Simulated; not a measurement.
# RbCl: thermal expansion from first principles

RbCl, cubic, space group Pm3̄m (No. 221); a = 3.785 Å. Computed with LDA phonons from the program in the quasi-harmonic approximation.

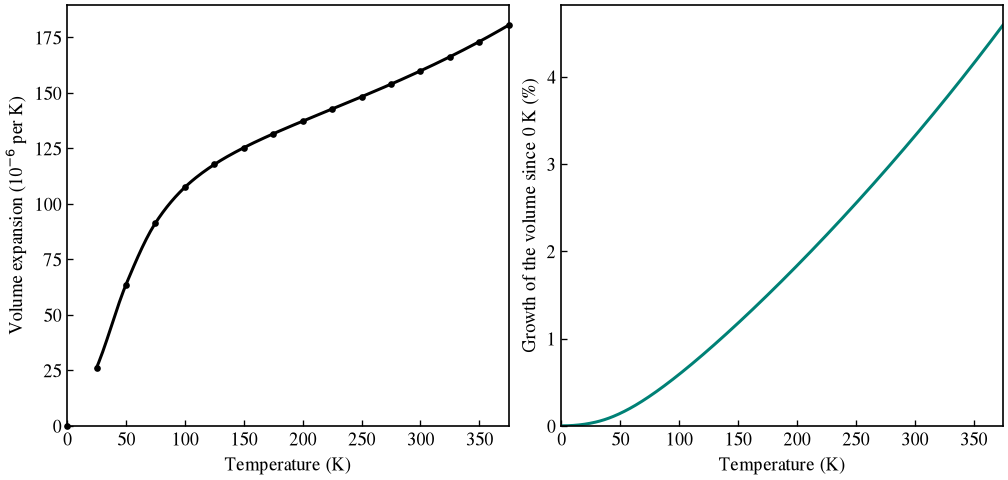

At 300 K the volume grows by 159.9 × 10⁻⁶ per kelvin, which is 53.3 × 10⁻⁶ for a length. From 0 to 375 K the volume grows by 4.59 % in all. These are quasi-harmonic values: phonons at several volumes, no other anharmonic effects.

RbCl normally takes another structure (Fm3̄m).

Run time: 2 min on 2 threads of AMD EPYC 9R45 (Zen 5), shared host (DFPT phonons, LDA, RbCl, 2 atoms, k-mesh 8×8×8, cutoff 420 eV, q-mesh 4×4×4).
